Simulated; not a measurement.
# Structure of LaF₃

LaF₃ (space group P3̄c1, No. 165), a = 7.256 Å and c = 7.400 Å. The picture shows the structure after relaxing cell and atoms with PBE.

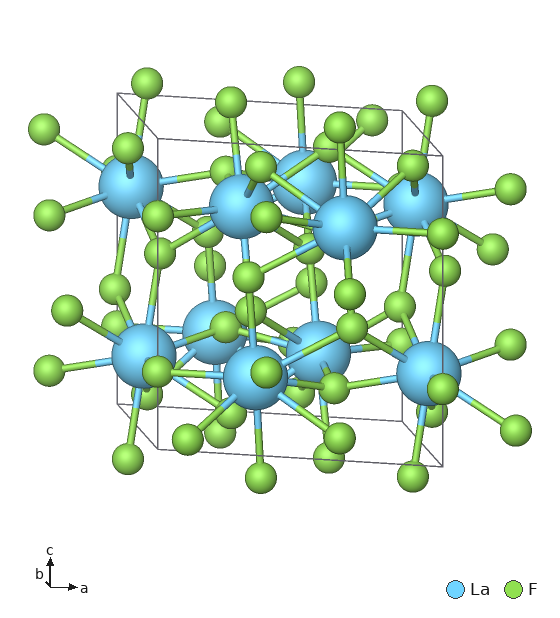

The frame is the conventional cell. Atoms beyond the cell are drawn where they complete the neighbours of those inside.

Around each La lie nine F, seven at 2.43–2.49 Å and two at 2.65 Å. Each F is bound to three La. The bonds link all atoms into one three-dimensional net.

The conventional cell holds 6 formula units in 337.4 Å³, which makes a density of 5.79 g/cm³.

Measured cost: 83 s on 4 threads of Arm Neoverse V2, shared host (cell relaxation, PBE, LaF3, 24 atoms, k-mesh 5×5×4, cutoff 420 eV).
